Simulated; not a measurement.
# Phonon dispersion of K

K (space group Fm3̄m, No. 225), a = 6.582 Å. The plot shows phonons computed with PBEsol by density-functional perturbation theory on 4 × 4 × 4 wavevectors, at the computed lattice constants. The density of states is smoothed a little.

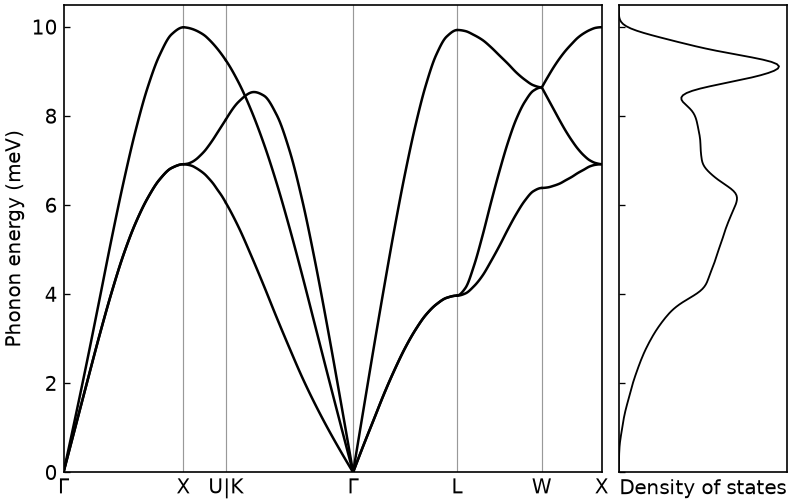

There is one atom in the primitive cell, so all three branches are acoustic. The highest frequency on these lines is 10.0 meV, at X. Half of the modes lie below 6.3 meV, and the density of states is highest near 9.2 meV. Along Γ–X, for example, the two lowest branches coincide: they are the transverse acoustic pair, which reaches 6.9 meV at X. The slopes of the acoustic branches next to Γ give speeds of sound towards X of 1.6 km/s for the two transverse waves and 2.0 km/s for the longitudinal one.

This is not the usual form of K, which has the space group Im3̄m.

Cost of the run (DFPT phonons and electron-phonon coupling, PBEsol, K, 1 atom, k-mesh 8×8×8, cutoff 420 eV, q-mesh 4×4×4, dense mesh 16×16×16): 2.1 min of wall time on 4 threads of Arm Neoverse V2, shared host.
